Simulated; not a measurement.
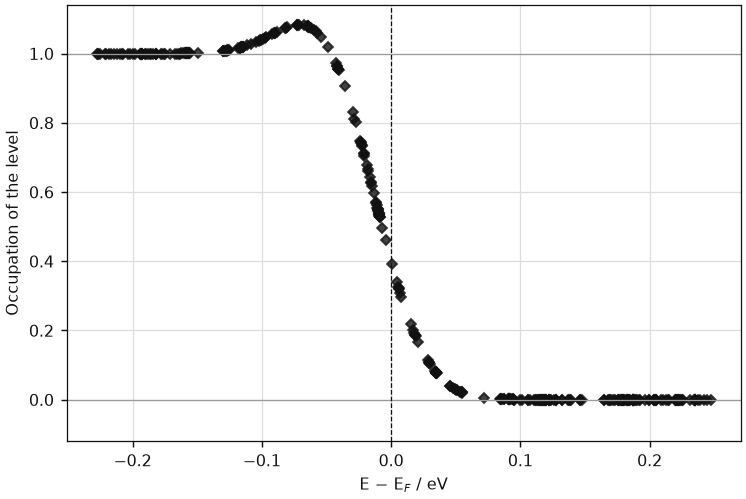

Occupations of the one-electron levels of the k mesh against their energy, from a run on RbFe2As2, space group I4/mmm (No. 139), 5 atoms in the cell, with the program.

**Name the smearing function and its width.**

cold (Marzari-Vanderbilt) smearing with a width of 0.05 eV. The occupations overshoot 1 below the Fermi level (up to 1.08) but never turn negative, and they are not symmetric about it.

Cost: the run behind this (5 atoms in its input) took 2.7 min of wall time on one thread of Arm Neoverse V2. The host was shared, so the time is rough. The program was a development build.
